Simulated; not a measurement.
# Al₂H (doublet): one geometry, many settings at angle Al2–Al1–H3 = 156.5°

What do other methods and options give for Al₂H (doublet) at this geometry, and how long do they take?

Method: the settings change from run to run; program: unnamed code, Gaussian basis.

12 further runs of the same task are left out: 4 for a known fault of the program, 5 that didn't finish, 3 set aside as unsound or not needed.

### Step 1. The geometry

The geometry derives from a PBE0/def2-TZVP stationary point (not a proven minimum). One angle is set to the value named; bond lengths are kept.

3 atoms, charge 0, spin multiplicity 2.

Atoms are counted from 1 here; the program's logs count them from 0.

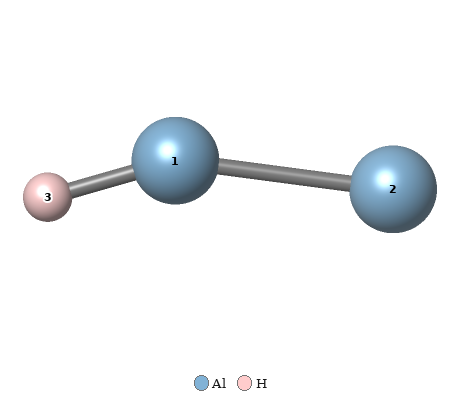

The geometry (aluminium light blue, hydrogen pink); atoms are numbered from 1 in the order of the file.

As a file:

```xyz
3

Al   -0.2916    0.0000    0.3452
Al    0.2535    0.0000   -2.2757
H     0.0381    0.0000    1.9305
```

### Step 2. CISD/pcseg-2

The input, in.yaml:

```yaml
crystal:
  periodic: [false, false, false]
  atoms:
    - {symbol: Al, position_ang: [-0.291626, 0.000000, 0.345181]}
    - {symbol: Al, position_ang: [0.253510, 0.000000, -2.275663]}
    - {symbol: H, position_ang: [0.038116, 0.000000, 1.930481]}
basis:
  gaussian: {orbitals: pcseg-2}
magnetization: {spin_polarized: false, initial_magnetization: 1}
correlation: {active_space: {ras: {orbitals: [3, 1, 68], electrons: 7, max_holes: 2, max_particles: 2}, fixed_orbitals: true}}
accuracy: high
```

Run with:

```console
$ dft run in.yaml --threads 1 --pin off --events-out ev --progress --plain --max-ram 2393MiB
```

Output:

```text
Functional definition: HF
  name "HF"
  cite "Fock, Z. Phys. 61, 126 (1930) doi:10.1007/BF01340294"
  parent pbe
  exchange = exact_x
  correlation = 0
1204 factors; integrals over basis functions are off by at most 3.4e-9 eV
mean field evaluation 1: about -13178.7658 eV, gradient 8.1e0 eV
mean field evaluation 2: about -13178.7711 eV, gradient 8.1e0 eV
mean field evaluation 4: about -13179.4167 eV, gradient 1.2e0 eV
mean field evaluation 8: about -13179.4414 eV, gradient 1.7e-1 eV
mean field evaluation 16: about -13179.4439 eV, gradient 2.3e-8 eV
mean field evaluation 32: about -13179.4971 eV, gradient 1.1e-5 eV
mean field evaluation 64: about -13179.4708 eV, gradient 1.1e0 eV
mean field evaluation 96: about -13179.4969 eV, gradient 1.2e-1 eV
mean field -13179.49714226 eV, -484.3375865941 hartree, gradient 7.8e-9 eV, S^2 0.750000; 8 other end points of the search recorded, 0 dependent functions left out
reference -13179.49714226 eV, -484.3375865941 hartree; 14, 13 occupied and 68, 69 virtual orbitals, 1204 factors
state -13182.92997783 eV, -484.4637409743 hartree
Total energy: -13182.92997783 eV, -484.4637409743 hartree
```

Wall time 8.5 s (1 thread of Arm Neoverse V1, shared host).

From the report: 60,648 determinants.

### Step 3. MP2 on ROHF/6-31G*

The input, in.yaml:

```yaml
crystal:
  periodic: [false, false, false]
  atoms:
    - {symbol: Al, position_ang: [-0.291626, 0.000000, 0.345181]}
    - {symbol: Al, position_ang: [0.253510, 0.000000, -2.275663]}
    - {symbol: H, position_ang: [0.038116, 0.000000, 1.930481]}
basis:
  gaussian: {orbitals: "6-31G*"}
magnetization: {spin_polarized: false, initial_magnetization: 1}
correlation: {method: mp2, electrons: outside_noble_gas}
output: {forces: true}
```

Same command.

Output, cut to the lines that bear on the results:

```text
Functional definition: HF
  name "HF"
  cite "Fock, Z. Phys. 61, 126 (1930) doi:10.1007/BF01340294"
  parent pbe
[...]
362 factors; integrals over basis functions are off by at most 9.3e-4 eV
[...]
mean field -13178.74959787 eV, -484.3101148445 hartree, gradient 2.0e-6 eV, S^2 0.750000; 8 other end points of the search recorded, 0 dependent functions left out
[...]
10 core orbitals not correlated: weight in the atoms' cores, before any rotation towards them, 1.000 or more for the frozen orbitals, at most 0.000 for the correlated occupied ones
reference -13178.74959787 eV, -484.3101148445 hartree; 4, 3 occupied and 26, 27 virtual orbitals, 362 factors
second order -2.29435230 eV of doubles, -0.03483675 eV of singles
[...]
Total energy: -13181.07878692 eV, -484.3957109634 hartree
Atom 0 at    -0.291626     0.000000     0.345181 Å, force     0.035283    -0.000000     0.037118 eV/Å
Atom 1 at     0.253510     0.000000    -2.275663 Å, force    -0.008493    -0.000000    -0.037001 eV/Å
Atom 2 at     0.038116     0.000000     1.930481 Å, force    -0.026790     0.000000    -0.000118 eV/Å
Dipole moment:     0.019844    -0.000000     0.073040 e Å
```

It took 2 s on 1 thread of Arm Neoverse V1, shared host.

### Step 4. CASSCF(7,6)/cc-pVDZ

Changes to in.yaml since step 3:

```diff
@@ -7,5 +7,4 @@
 basis:
-  gaussian: {orbitals: "6-31G*"}
+  gaussian: {orbitals: cc-pVDZ}
 magnetization: {spin_polarized: false, initial_magnetization: 1}
-correlation: {method: mp2, electrons: outside_noble_gas}
-output: {forces: true}
+correlation: {active_space: {window: {electrons: 7, orbitals: 6}, states: [{multiplicity: 2, weights: [1, 1, 1]}], root: 1}}
```

Same command.

Output:

```text
Functional definition: HF
  name "HF"
  cite "Fock, Z. Phys. 61, 126 (1930) doi:10.1007/BF01340294"
  parent pbe
  exchange = exact_x
  correlation = 0
744 factors; integrals over basis functions are off by at most 1.4e-7 eV
mean field evaluation 1: about -13179.0102 eV, gradient 7.2e0 eV
mean field evaluation 2: about -13179.0115 eV, gradient 7.2e0 eV
mean field evaluation 4: about -13179.5681 eV, gradient 9.2e-1 eV
mean field evaluation 8: about -13179.5882 eV, gradient 1.2e-2 eV
mean field evaluation 16: about -13179.5911 eV, gradient 1.2e-1 eV
mean field evaluation 32: about -13179.5883 eV, gradient 1.9e-1 eV
mean field evaluation 64: about -13179.6170 eV, gradient 4.9e-1 eV
mean field -13179.62237299 eV, -484.3421887383 hartree, gradient 1.5e-6 eV, S^2 0.750000; 8 other end points of the search recorded, 0 dependent functions left out
reference -13179.62237299 eV, -484.3421887383 hartree; 14, 13 occupied and 27, 28 virtual orbitals, 744 factors
state -13180.18951386 eV, -484.3630307812 hartree
state -13180.15650228 eV, -484.3618176278 hartree
state -13178.78859696 eV, -484.3115480344 hartree
Total energy: -13180.15650228 eV, -484.3618176278 hartree
```

It took 2.3 s on 1 thread of Arm Neoverse V1, shared host.

From the report: 300 determinants; active occupations (of the averaged states) 2.00, 1.96, 1.70, 0.78, 0.36, 0.21.

### Step 5. BCCD(T) on UHF/aug-cc-pVDZ

The input, in.yaml:

```yaml
crystal:
  periodic: [false, false, false]
  atoms:
    - {symbol: Al, position_ang: [-0.291626, 0.000000, 0.345181]}
    - {symbol: Al, position_ang: [0.253510, 0.000000, -2.275663]}
    - {symbol: H, position_ang: [0.038116, 0.000000, 1.930481]}
basis:
  gaussian: {orbitals: aug-cc-pVDZ}
magnetization: {spin_polarized: true, initial_magnetization: 1}
hamiltonian: {pseudopotentials: {relativity: scalar}}
correlation: {method: bccd_t, electrons: outside_noble_gas}
output: {forces: true}
```

Same command.

Output, cut to the lines that bear on the results:

```text
Functional definition: HF
  name "HF"
  cite "Fock, Z. Phys. 61, 126 (1930) doi:10.1007/BF01340294"
  parent pbe
[...]
629 factors; integrals over basis functions are off by at most 5.7e-4 eV
[...]
mean field -13201.34246915 eV, -485.1403875498 hartree, gradient 2.1e-6 eV, S^2 1.100758; 22 other end points of the search recorded, 0 dependent functions left out
determinant -13201.34246915 eV, -485.1403875498 hartree, with singles and doubles -13204.81099256 eV, -485.2678534341 hartree
determinant -13201.33086829 eV, -485.1399612263 hartree, with singles and doubles -13204.83953227 eV, -485.2689022492 hartree
determinant -13201.27210993 eV, -485.1378018963 hartree, with singles and doubles -13204.77862254 eV, -485.2666638580 hartree
determinant -13201.22393514 eV, -485.1360315056 hartree, with singles and doubles -13204.79090803 eV, -485.2671153414 hartree
[...]
10 core orbitals not correlated: weight in the atoms' cores, before any rotation towards them, 1.000 or more for the frozen orbitals, at most 0.000 for the correlated occupied ones
reference -13201.33086829 eV, -485.1399612263 hartree; 4, 3 occupied and 49, 50 virtual orbitals, 629 factors
second order -2.45711759 eV of doubles, -0.00000000 eV of singles
cycle   1  -3.51433519 eV  change   -1.8e-2 eV  update   2.1e-2
[...]
cycle  19  -3.49341054 eV  change   -1.0e-7 eV  update   5.8e-7
perturbative correction -0.14000235 eV, -0.0051449916 hartree
[...]
Total energy: -13204.96428119 eV, -485.2734866875 hartree
Relativity: scalar
Atom 0 at    -0.291626     0.000000     0.345181 Å, force    -0.056556     0.000000     0.128758 eV/Å
Atom 1 at     0.253510     0.000000    -2.275663 Å, force     0.041914    -0.000000    -0.205118 eV/Å
Atom 2 at     0.038116     0.000000     1.930481 Å, force     0.014642    -0.000000     0.076360 eV/Å
Dipole moment:     0.017054    -0.000001    -0.007306 e Å
```

Wall time 37 s (1 thread of Arm Neoverse V1, shared host); peak memory 0.35 GiB.

From the report: ⟨S²⟩ of the determinant 0.951 (pure doublet: 0.75); correlation -3.6334 eV; largest double amplitude 0.06.

### Step 6. CCSDT(Q) on ROHF/cc-pVDZ

The input, in.yaml:

```yaml
crystal:
  periodic: [false, false, false]
  atoms:
    - {symbol: Al, position_ang: [-0.291626, 0.000000, 0.345181]}
    - {symbol: Al, position_ang: [0.253510, 0.000000, -2.275663]}
    - {symbol: H, position_ang: [0.038116, 0.000000, 1.930481]}
basis:
  gaussian: {orbitals: cc-pVDZ}
magnetization: {spin_polarized: false, initial_magnetization: 1}
correlation: {method: ccsdt_q, electrons: outside_noble_gas}
accuracy: high
scf: {lower_state_search: off}
output: {forces: true}
```

Launched as before.

Output, cut to the lines that bear on the results:

```text
Functional definition: HF
  name "HF"
  cite "Fock, Z. Phys. 61, 126 (1930) doi:10.1007/BF01340294"
  parent pbe
[...]
808 factors; integrals over basis functions are off by at most 3.7e-9 eV
[...]
mean field -13179.62237300 eV, -484.3421887387 hartree, gradient 1.4e-8 eV, S^2 0.750000; 1 other end points of the search recorded, 0 dependent functions left out
10 core orbitals not correlated: weight in the atoms' cores, before any rotation towards them, 1.000 or more for the frozen orbitals, at most 0.000 for the correlated occupied ones
reference -13179.62237300 eV, -484.3421887387 hartree; 4, 3 occupied and 27, 28 virtual orbitals, 808 factors
second order -2.61291418 eV of doubles, -0.04056157 eV of singles
cycle   1  -3.26440073 eV  change   -6.1e-1 eV  update   9.3e-2
[...]
cycle  37  -3.74260011 eV  change  -3.8e-10 eV  update  8.7e-10
perturbative correction -0.00751100 eV, -0.0002760240 hartree
[...]
Total energy: -13183.37248410 eV, -484.4800027799 hartree
Atom 0 at    -0.291626     0.000000     0.345181 Å, force    -0.071750    -0.000000     0.157389 eV/Å
Atom 1 at     0.253510     0.000000    -2.275663 Å, force     0.049854     0.000000    -0.204507 eV/Å
Atom 2 at     0.038116     0.000000     1.930481 Å, force     0.021896     0.000000     0.047118 eV/Å
Dipole moment:     0.010038     0.000000     0.003433 e Å
Checks for a lower state left out: starts, cluster_reference, orbital_swaps, neighbouring_geometries, increment
```

Wall time 66 s (1 thread of Arm Neoverse V1, shared host); peak memory 0.81 GiB.

From the report: correlation -3.7501 eV; T1 0.036; largest double amplitude 0.09.

### Step 7. All runs side by side

Where basis and cores are those of an earlier UCCSDT(Q)/cc-pVDZ run (-13183.3726 eV), and the state is the same kind, the miss against it is given.

```csv
level,correlated,functions,energy (eV),from UCCSDT(Q) (meV),time
CISD/pcseg-2,outside noble gas,82,-13182.9300,,8.5 s
MP2 on ROHF/6-31G*,outside noble gas,40,-13181.0788,,2 s
"CASSCF(7,6)/cc-pVDZ (excited root 1 of an average)",,41,-13180.1565,,2.3 s
BCCD(T) on UHF/aug-cc-pVDZ (relativity set),outside noble gas,63,-13204.9643,,37 s
CCSDT(Q) on ROHF/cc-pVDZ,outside noble gas,41,-13183.3725,0.1,66 s
```

### Step 8. Outcome

| quantity | value |
| --- | --- |
| runs | 5 |
| quickest | MP2 on ROHF/6-31G*, 2 s |
| slowest | CCSDT(Q) on ROHF/cc-pVDZ, 66 s |

What this shows: Total energies in different bases, with other cores or another treatment of relativity can't be set against each other. CCSDT(Q) on ROHF/cc-pVDZ took 32 times as long as MP2 on ROHF/6-31G*; the jobs differ in more than the method.
